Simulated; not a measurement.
# Si3N4 (P6_3/m): B_N, q = 0

Wanted: the geometry of B_N at charge 0 in Si3N4 (P6_3/m), and the states that it brings. We take a cell of 126 host atoms with 1 N taken out and 1 B put in.

Main program and level: unnamed code; plane-wave PAW DFT, PBEsol; relaxation and single points of a defect supercell.

## (1) Set-up

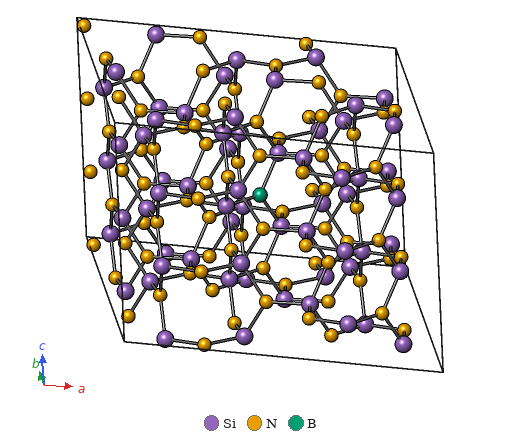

Start, viewed slightly off an axis; silicon purple, nitrogen orange, boron teal. Bonds to atoms that aren't drawn are left out. Some periodic images of atoms are drawn too.

The cell holds 126 atoms: 54 Si, 71 N and 1 B. Its edges and angles: a = 13.206 Å, b = 13.206 Å, c = 8.731 Å, α = 90.0°, β = 90.0°, γ = 120.0°. It derives from Si3N4 (space group P6_3/m). Nearest the centre at fractional (0.576, 0.453, 0.583): B83 at 0.00 Å, Si101 at 1.74 Å, Si59 at 1.74 Å, Si56 at 1.74 Å, N62 at 2.78 Å, N123 at 2.82 Å, N81 at 2.82 Å, N116 at 2.82 Å.

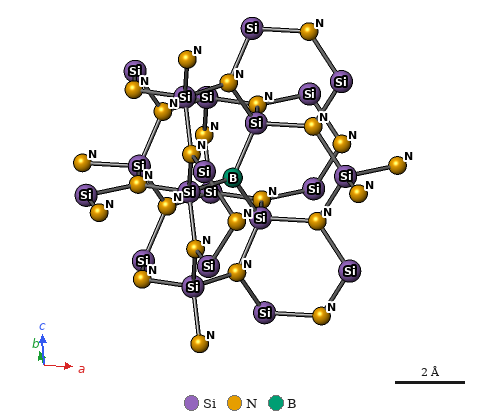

The atoms within 5 Å of the centre.

Known beforehand: the electronic dielectric constant, (4.29, 4.29, 4.37), and the static one, (8.29, 8.29, 8.25), from a response run on this crystal (DFPT, PBEsol) at that run's own cell.

The cell's shortest repeat is 8.7 Å.

Spin is on, and the cell's moment is fixed at 2 μB.

## (2) Relaxing the atoms, PBEsol

Random displacements of about 0.05 Å break the site symmetry at the start, so that the relaxation can reach a distorted minimum if there is one. Forces are taken at one point at (¼, ¼, ¼). The moment is locked at 2 μB to get this spin state; other moments, where tried, are runs of their own.

The input, q0_M2.relax/input.yaml:

```yaml
crystal:
  lattice:
    - [11.43668588, 6.60297367, 0.0]
    - [-11.43668588, 6.60297367, 0.0]
    - [0.0, 0.0, 8.73076733]
  atoms:
    - { symbol: Si, position: [0.01950046, 0.80655545, 0.25] }
    - { symbol: Si, position: [0.3528338, 0.47322211, 0.25] }
    - { symbol: Si, position: [0.68616713, 0.13988878, 0.25] }
    - { symbol: Si, position: [0.21294502, 0.01950046, 0.08333333] }
    - { symbol: Si, position: [0.54627835, 0.68616713, 0.08333333] }
    - { symbol: Si, position: [0.87961168, 0.3528338, 0.08333333] }
    - { symbol: Si, position: [0.13988878, 0.45372165, 0.08333333] }
    - { symbol: Si, position: [0.47322211, 0.12038832, 0.08333333] }
    - { symbol: Si, position: [0.80655545, 0.78705498, 0.08333333] }
    - { symbol: Si, position: [0.19344455, 0.21294502, 0.25] }
    - { symbol: Si, position: [0.52677789, 0.87961168, 0.25] }
    - { symbol: Si, position: [0.86011122, 0.54627835, 0.25] }
    - { symbol: Si, position: [0.12038832, 0.6471662, 0.25] }
    - { symbol: Si, position: [0.45372165, 0.31383287, 0.25] }
    - { symbol: Si, position: [0.78705498, 0.98049954, 0.25] }
    - { symbol: Si, position: [0.31383287, 0.86011122, 0.08333333] }
    - { symbol: Si, position: [0.6471662, 0.52677789, 0.08333333] }
    - { symbol: Si, position: [0.98049954, 0.19344455, 0.08333333] }
    - { symbol: "N", position: [0.0, 0.66666667, 0.25] }
    - { symbol: "N", position: [0.33333333, 0.33333333, 0.25] }
    - { symbol: "N", position: [0.66666667, 0.0, 0.25] }
    - { symbol: "N", position: [0.0, 0.33333333, 0.08333333] }
    - { symbol: "N", position: [0.33333333, 0.0, 0.08333333] }
    - { symbol: "N", position: [0.66666667, 0.66666667, 0.08333333] }
    - { symbol: "N", position: [0.21345843, 0.45653274, 0.25] }
    - { symbol: "N", position: [0.54679176, 0.12319941, 0.25] }
    - { symbol: "N", position: [0.8801251, 0.78986608, 0.25] }
    - { symbol: "N", position: [0.09025902, 0.8801251, 0.08333333] }
    - { symbol: "N", position: [0.42359235, 0.54679176, 0.08333333] }
    - { symbol: "N", position: [0.75692569, 0.21345843, 0.08333333] }
    - { symbol: "N", position: [0.12319941, 0.57640765, 0.08333333] }
    - { symbol: "N", position: [0.45653274, 0.24307431, 0.08333333] }
    - { symbol: "N", position: [0.78986608, 0.90974098, 0.08333333] }
    - { symbol: "N", position: [0.21013392, 0.09025902, 0.25] }
    - { symbol: "N", position: [0.54346726, 0.75692569, 0.25] }
    - { symbol: "N", position: [0.87680059, 0.42359235, 0.25] }
    - { symbol: "N", position: [0.1198749, 0.21013392, 0.08333333] }
    - { symbol: "N", position: [0.45320824, 0.87680059, 0.08333333] }
    - { symbol: "N", position: [0.78654157, 0.54346726, 0.08333333] }
    - { symbol: "N", position: [0.24307431, 0.78654157, 0.25] }
    - { symbol: "N", position: [0.57640765, 0.45320824, 0.25] }
    - { symbol: "N", position: [0.90974098, 0.1198749, 0.25] }
    - { symbol: Si, position: [0.01950046, 0.80655545, 0.58333333] }
    - { symbol: Si, position: [0.3528338, 0.47322211, 0.58333333] }
    - { symbol: Si, position: [0.68616713, 0.13988878, 0.58333333] }
    - { symbol: Si, position: [0.21294502, 0.01950046, 0.41666667] }
    - { symbol: Si, position: [0.54627835, 0.68616713, 0.41666667] }
    - { symbol: Si, position: [0.87961168, 0.3528338, 0.41666667] }
    - { symbol: Si, position: [0.13988878, 0.45372165, 0.41666667] }
    - { symbol: Si, position: [0.47322211, 0.12038832, 0.41666667] }
    - { symbol: Si, position: [0.80655545, 0.78705498, 0.41666667] }
    - { symbol: Si, position: [0.19344455, 0.21294502, 0.58333333] }
    - { symbol: Si, position: [0.52677789, 0.87961168, 0.58333333] }
    - { symbol: Si, position: [0.86011122, 0.54627835, 0.58333333] }
    - { symbol: Si, position: [0.12038832, 0.6471662, 0.58333333] }
    - { symbol: Si, position: [0.45372165, 0.31383287, 0.58333333] }
    - { symbol: Si, position: [0.78705498, 0.98049954, 0.58333333] }
    - { symbol: Si, position: [0.31383287, 0.86011122, 0.41666667] }
    - { symbol: Si, position: [0.6471662, 0.52677789, 0.41666667] }
    - { symbol: Si, position: [0.98049954, 0.19344455, 0.41666667] }
    - { symbol: "N", position: [0.0, 0.66666667, 0.58333333] }
    - { symbol: "N", position: [0.33333333, 0.33333333, 0.58333333] }
    - { symbol: "N", position: [0.66666667, 0.0, 0.58333333] }
    - { symbol: "N", position: [0.0, 0.33333333, 0.41666667] }
    - { symbol: "N", position: [0.33333333, 0.0, 0.41666667] }
    - { symbol: "N", position: [0.66666667, 0.66666667, 0.41666667] }
    - { symbol: "N", position: [0.21345843, 0.45653274, 0.58333333] }
    - { symbol: "N", position: [0.54679176, 0.12319941, 0.58333333] }
    - { symbol: "N", position: [0.8801251, 0.78986608, 0.58333333] }
    - { symbol: "N", position: [0.09025902, 0.8801251, 0.41666667] }
    - { symbol: "N", position: [0.42359235, 0.54679176, 0.41666667] }
    - { symbol: "N", position: [0.75692569, 0.21345843, 0.41666667] }
    - { symbol: "N", position: [0.12319941, 0.57640765, 0.41666667] }
    - { symbol: "N", position: [0.45653274, 0.24307431, 0.41666667] }
    - { symbol: "N", position: [0.78986608, 0.90974098, 0.41666667] }
    - { symbol: "N", position: [0.21013392, 0.09025902, 0.58333333] }
    - { symbol: "N", position: [0.54346726, 0.75692569, 0.58333333] }
    - { symbol: "N", position: [0.87680059, 0.42359235, 0.58333333] }
    - { symbol: "N", position: [0.1198749, 0.21013392, 0.41666667] }
    - { symbol: "N", position: [0.45320824, 0.87680059, 0.41666667] }
    - { symbol: "N", position: [0.78654157, 0.54346726, 0.41666667] }
    - { symbol: "N", position: [0.24307431, 0.78654157, 0.58333333] }
    - { symbol: B, position: [0.57640765, 0.45320824, 0.58333333] }
    - { symbol: "N", position: [0.90974098, 0.1198749, 0.58333333] }
    - { symbol: Si, position: [0.01950046, 0.80655545, 0.91666667] }
    - { symbol: Si, position: [0.3528338, 0.47322211, 0.91666667] }
    - { symbol: Si, position: [0.68616713, 0.13988878, 0.91666667] }
    - { symbol: Si, position: [0.21294502, 0.01950046, 0.75] }
    - { symbol: Si, position: [0.54627835, 0.68616713, 0.75] }
    - { symbol: Si, position: [0.87961168, 0.3528338, 0.75] }
    - { symbol: Si, position: [0.13988878, 0.45372165, 0.75] }
    - { symbol: Si, position: [0.47322211, 0.12038832, 0.75] }
    - { symbol: Si, position: [0.80655545, 0.78705498, 0.75] }
    - { symbol: Si, position: [0.19344455, 0.21294502, 0.91666667] }
    - { symbol: Si, position: [0.52677789, 0.87961168, 0.91666667] }
    - { symbol: Si, position: [0.86011122, 0.54627835, 0.91666667] }
    - { symbol: Si, position: [0.12038832, 0.6471662, 0.91666667] }
    - { symbol: Si, position: [0.45372165, 0.31383287, 0.91666667] }
    - { symbol: Si, position: [0.78705498, 0.98049954, 0.91666667] }
    - { symbol: Si, position: [0.31383287, 0.86011122, 0.75] }
    - { symbol: Si, position: [0.6471662, 0.52677789, 0.75] }
    - { symbol: Si, position: [0.98049954, 0.19344455, 0.75] }
    - { symbol: "N", position: [0.0, 0.66666667, 0.91666667] }
    - { symbol: "N", position: [0.33333333, 0.33333333, 0.91666667] }
    - { symbol: "N", position: [0.66666667, 0.0, 0.91666667] }
    - { symbol: "N", position: [0.0, 0.33333333, 0.75] }
    - { symbol: "N", position: [0.33333333, 0.0, 0.75] }
    - { symbol: "N", position: [0.66666667, 0.66666667, 0.75] }
    - { symbol: "N", position: [0.21345843, 0.45653274, 0.91666667] }
    - { symbol: "N", position: [0.54679176, 0.12319941, 0.91666667] }
    - { symbol: "N", position: [0.8801251, 0.78986608, 0.91666667] }
    - { symbol: "N", position: [0.09025902, 0.8801251, 0.75] }
    - { symbol: "N", position: [0.42359235, 0.54679176, 0.75] }
    - { symbol: "N", position: [0.75692569, 0.21345843, 0.75] }
    - { symbol: "N", position: [0.12319941, 0.57640765, 0.75] }
    - { symbol: "N", position: [0.45653274, 0.24307431, 0.75] }
    - { symbol: "N", position: [0.78986608, 0.90974098, 0.75] }
    - { symbol: "N", position: [0.21013392, 0.09025902, 0.91666667] }
    - { symbol: "N", position: [0.54346726, 0.75692569, 0.91666667] }
    - { symbol: "N", position: [0.87680059, 0.42359235, 0.91666667] }
    - { symbol: "N", position: [0.1198749, 0.21013392, 0.75] }
    - { symbol: "N", position: [0.45320824, 0.87680059, 0.75] }
    - { symbol: "N", position: [0.78654157, 0.54346726, 0.75] }
    - { symbol: "N", position: [0.24307431, 0.78654157, 0.91666667] }
    - { symbol: "N", position: [0.57640765, 0.45320824, 0.91666667] }
    - { symbol: "N", position: [0.90974098, 0.1198749, 0.91666667] }
  host:
    repeats: [1, 1, 3]
    atoms:
      - { symbol: Si, position: [0.01950046, 0.80655545, 0.75] }
      - { symbol: Si, position: [0.3528338, 0.47322211, 0.75] }
      # ... 40 more atoms of the perfect host
basis:
  ecutwfc: 420
  xc_grid: 2
hamiltonian:
  xc: pbesol
  pseudopotentials: { kind: paw, paw: { folder: soft_1 }, xc_functional: pbe }
kpoints:
  mp_grid: { grid: [1, 1, 1], shift: [0.25, 0.25, 0.25] }
magnetization:
  spin_polarized: true
  initial_magnetization: 2
  spin_locking: { lock_magnetization: hard }
scf:
  occupations: { method: fixed }
  max_iter: 80
output:
  forces: true
  charged_corrections:
    epsilon: [4.29, 4.29, 4.37]
    static_epsilon: [8.29, 8.29, 8.25]
    defect_position: [0.576408, 0.453208, 0.583333]
relax:
  f_tol: 0.02
  max_steps: 80
  random_displacement: { amplitude: 0.05, seed: 8599 }
checkpoint:
  write: "../q0_M2.relax.run"
  compress: false
  write_wavefunctions: true
  write_every: 100000
```

Command:

```console
dft run input.yaml --threads 4 --pin off --max-ram 15073MiB --backend cpu --events-out ev --progress --plain --runs-dir out
```

Numbers of over 12 decimals in the logs are rounded to 6 here.

The log of the run:

```text
[... repeated set-up lines and file paths are left out, and long positions are rounded to six places ...]
Engine: dft, aarch64-unknown-linux-gnu
Pseudopotentials: kind: paw
Pseudopotential: Si, paw, valence charge 4, recommended cutoff 420 eV (normal), soft_1/Si.paw
Pseudopotential: N, paw, valence charge 5, recommended cutoff 420 eV (normal), soft_1/N.paw
Pseudopotential: B, paw, valence charge 3, recommended cutoff 420 eV (normal), soft_1/B.paw
Functional definition: PBEsol
  exchange = pbesol_x
  correlation = pbesol_c
Crystal: 126 atoms, lattice volume = 1318.628 Å³
Basis set: ecut = 420 eV, 25805 PW (Γ), exchange–correlation on 180×180×120 points (8 copies of the dense FFT grid, shifted against one another)
Bands: 414, of which v1, the nominal top of the filled ones, is band 287 counted from 1 (286 counted from 0)
Symmetry: 1 space group operations
k-points: 1
Non-local potential: Si, projectors of the file, l = 0: 2, l = 1: 2, l = 2: 1
Non-local potential: N, projectors of the file, l = 0: 2, l = 1: 2, l = 2: 1
Non-local potential: B, projectors of the file, l = 0: 2, l = 1: 2, l = 2: 1
PAW form: soft (Blöchl's): semilocal exchange-correlation on the pseudo side does not see the compensation charge
PAW frozen core: Si, regenerated for the run's functional, and the local potential with it (the file was generated under x = pbe(κ = 0.804, μ = 0.219515), c = pbe(β = 0.066725))
PAW frozen core: N, regenerated for the run's functional, and the local potential with it (the file was generated under x = pbe(κ = 0.804, μ = 0.219515), c = pbe(β = 0.066725))
PAW frozen core: B, regenerated for the run's functional, and the local potential with it (the file was generated under x = pbe(κ = 0.804, μ = 0.219515), c = pbe(β = 0.066725))
PAW one-centre angular grid: Si, 110 points (default); XC on 64 Gauss nodes
PAW one-centre angular grid: N, 110 points (default); XC on 64 Gauss nodes
PAW one-centre angular grid: B, 110 points (default); XC on 64 Gauss nodes
Initial density: superposition of atomic densities (chi_scale 0.1, normalization cell, long waves kept (reshape's long-wave potential 0.31 eV rms))
Starting moments: Σ|m| = 2 μB on 126 of 126 sites
Initial wavefunctions: pseudopotential atomic-orbital guess
Functional: x = pbesol(κ = 0.804, μ = 0.123457), c = pbesol(β = 0.046)
SCF iter   1: F=—  HF=-60825.740754 eV  |F-HF|=—  |Δ(HF+E_count)|=         —  Δρ=7.41e-2 (↑7.41e-2 ↓7.28e-2)  dr2=3.23e2  dr2_m=8.46e-2  M=2.000 μB ∫|m|=2.010 μB  β_m=0.30  ethr=3.10e-3  ⟨swp⟩=7.0  Hψ=3298  notcnv=0  defer=246
preconditioner: auto → Resta (q_TF=auto, 2.375 Å⁻¹)  ε∞=3.6  [insulator: Δε(μ)=0.079 eV  Ē_g=15.251 eV  n_scr=282 (ndim 8)  ℏωp=24.5 eV  f_vac=0.009  ε∞_Penn≈3.6]
spin=Collinear: Resta preconditioning applied to the charge; magnetization (m = ρ↑ − ρ↓) channel mixes plain (no charge-response kernel on spin).
SCF iter   2: F=—  HF=-60750.333834 eV  |F-HF|=—  |Δ(HF+E_count)|=    7.54e1  Δρ=3.85e-2 (↑3.85e-2 ↓3.81e-2)  dr2=8.24e1  dr2_m=1.38e-1  M=2.000 μB ∫|m|=2.045 μB  β_m=0.44  ethr=3.10e-3  ⟨swp⟩=3.5  Hψ=1428  notcnv=0  defer=248
SCF iter   3: F=—  HF=-60727.137937 eV  |F-HF|=—  |Δ(HF+E_count)|=    2.32e1  Δρ=1.42e-2 (↑1.40e-2 ↓1.42e-2)  dr2=5.65e0  dr2_m=6.10e-2  M=2.000 μB ∫|m|=2.150 μB  β_m=0.66  ethr=3.10e-3  ⟨swp⟩=3.0  Hψ=1713  notcnv=0  defer=250
SCF iter   4: F=—  HF=-60726.594966 eV  |F-HF|=—  |Δ(HF+E_count)|=   5.43e-1  Δρ=7.17e-3 (↑4.01e-3 ↓7.17e-3)  dr2=2.29e0  dr2_m=8.26e-2  M=2.000 μB ∫|m|=2.077 μB  β_m=0.57  ethr=9.84e-4  ⟨swp⟩=4.0  Hψ=1450  notcnv=0  defer=250
SCF iter   5: F=—  HF=-60726.266245 eV  |F-HF|=—  |Δ(HF+E_count)|=   3.29e-1  Δρ=2.35e-3 (↑1.29e-3 ↓2.35e-3)  dr2=1.83e-1  dr2_m=8.72e-3  M=2.000 μB ∫|m|=2.064 μB  β_m=0.56  ethr=3.99e-4  ⟨swp⟩=3.0  Hψ=955  notcnv=0  defer=250
[...]
relax step   8: F+E_penalty+E_count = -60731.92159709 eV  Δ(F+E_penalty+E_count) = -6.292e-4 eV  max|allowed force component| = 2.403e-2 eV/Å  Δτ_max = 0.0100 Å  (8 SCF iters, accepted)
relax step   9: F+E_penalty+E_count = -60731.92167076 eV  Δ(F+E_penalty+E_count) = -7.367e-5 eV  max|allowed force component| = 1.305e-2 eV/Å  Δτ_max = 0.0015 Å  (7 SCF iters, accepted)
NSCF: frozen V_eff on 1 k-points
[...]
SCF converged after 7 iterations
Stability checked in part: among states of this total moment the steps that led to this state did not find it unstable. No probe was made; neither looks for a lower state of another moment (fixed_total_moment; see scf.lower_state_search)
Magnetization: 2.0000 μB (288.0000 up, 286.0000 down)
Absolute magnetization: 2.0720 μB (∫|ρ↑−ρ↓|, with the PAW one-centre terms)
Spin contamination: 0.0045 ħ² per cell (⟨S²⟩ above its minimum at these occupations)
Per-site moments (μB) at R_I (Å): [(0.000103549, 0.714292), (0.00039524, 0.714019), (1.0838718076341678e-5, 0.715130), [... 123 left out ...]
Free energy (F): -60731.921671 eV
Harris-Foulkes:  -60731.921671 eV  (|F-HF|=4.22e-10)
Internal energy: -60731.921671 eV  (E = F + TS)
E sigma→0 (E₀):  -60731.921671 eV
Fermi energy:    8.829372 (↑ 9.359005, ↓ 8.015710) eV
--- Per-component energies (eV) ---
  E_band       = 487.884026
  E_kinetic    = 11878.270291
  E_local      = -18206.321691  (includes V_loc(G=0)·N_el)
  E_nonlocal   = 3650.910217
  E_hartree    = 6422.163374
  E_xc         = -7350.256410
  E_vxc        = -8098.282750  (∫ρ·V_xc dr)
  E_paw        = -35747.623612  (= ΣΔE_a)
  E_vpaw       = -1581.082377  (= ΣTr[D̂ρ^β])
  E_aug_tail   = 0.063727  (compensation charges beyond the density's cutoff)
  E_ewald      = -21382.841572
  E_core_change = 3.714005  (= ΣΔE_core)
  E_smearing   = -0.000000  (= −TS)
  E_closure    = 0.000000  (closes the sum)
  Σ components = -60731.921671   (vs F -60731.921671, Δ=0.00e0)
--- Forces (eV/Å), atoms counted from 1 ---
  atom   1  Si     0.00050436     0.00153311     0.00114409
  atom   2  Si    -0.00099747     0.00082753    -0.00140709
  [... 53 atoms left out ...]
  atom  56  Si    -0.00139724     0.00945989    -0.00258551
  [... 2 atoms left out ...]
  atom  59  Si     0.00270586     0.00995950     0.00209481
  [... 2 atoms left out ...]
  atom  62  N     -0.00293988    -0.00634470    -0.00138894
  [... 11 atoms left out ...]
  atom  74  N      0.00177474    -0.00139354    -0.00191030
  [... 6 atoms left out ...]
  atom  81  N     -0.00165204    -0.00411206     0.00018123
  [... 1 atom left out ...]
  atom  83  B      0.00042097    -0.01304839     0.00213487
  [... 17 atoms left out ...]
  atom 101  Si     0.00206051     0.01281061    -0.00183825
  [... 6 atoms left out ...]
  atom 108  N      0.00202890    -0.00150457     0.00036504
  [... 7 atoms left out ...]
  atom 116  N      0.00283651    -0.00206569     0.00312515
  [... 6 atoms left out ...]
  atom 123  N     -0.00156292    -0.00196818    -0.00118985
  [... 3 atoms left out ...]
  max |Σ_I F_I| component: 6.19e-6 eV/Å
--- Band table (eV) ---
  k-point 0 ↑: bands = ["-9.8606", "-9.7031", "-9.6508", "-9.2261", [... 406 left out ...] "17.1565", "17.1735", "17.1801", "17.2014"]
  k-point 0 ↓: bands = ["-9.8531", "-9.7001", "-9.6330", "-9.2175", [... 406 left out ...] "17.1689", "17.1963", "17.1983", "17.2227"]
--- Relaxed structure (9 steps of the walk, 7 accepted, 0 SCFs on fresh bases) ---
  F+E_penalty+E_count = -60731.92167076 eV   max|allowed force component| = 1.305e-2 eV/Å
  atoms:
    - { symbol: Si, position: [0.020791, 0.806982, 0.250641] }
    - { symbol: Si, position: [0.352709, 0.472833, 0.249945] }
    [... 53 atoms left out ...]
    - { symbol: Si, position: [0.438135, 0.300200, 0.577025] }
    [... 2 atoms left out ...]
    - { symbol: Si, position: [0.650590, 0.529809, 0.409403] }
    [... 2 atoms left out ...]
    - { symbol: N, position: [0.322891, 0.327247, 0.581623] }
    [... 11 atoms left out ...]
    - { symbol: N, position: [0.445632, 0.232694, 0.409435] }
    [... 6 atoms left out ...]
    - { symbol: N, position: [0.790378, 0.547483, 0.415924] }
    [... 1 atom left out ...]
    - { symbol: B, position: [0.567305, 0.450796, 0.588411] }
    [... 17 atoms left out ...]
    - { symbol: Si, position: [0.654670, 0.534396, 0.758075] }
    [... 6 atoms left out ...]
    - { symbol: N, position: [0.670437, 0.673213, 0.758367] }
    [... 7 atoms left out ...]
    - { symbol: N, position: [0.448229, 0.236316, 0.749499] }
    [... 6 atoms left out ...]
    - { symbol: N, position: [0.793382, 0.550110, 0.754183] }
    [... 3 atoms left out ...]
```

It took 11 min on 4 threads of Arm Neoverse V1, shared host; peak memory 5.5 GiB.

[end of part 1 of 2]

[Logs are printed without paths, hosts, clocks, repeated set-up lines and the standing remarks that a program may print on its own settings, such as how far it seeks lower states.]

[Hosts, paths, dates, database ids (printed as entryN), source tags and the programs' standing remarks are cut or masked in the printed files.]

[A defect's name tells the site on which it was built; relaxed atoms can leave that site.]

[For some hosts the program warned that the k-mesh of the response run may be too coarse for force constants and the static dielectric constant; such warnings are not shown here.]
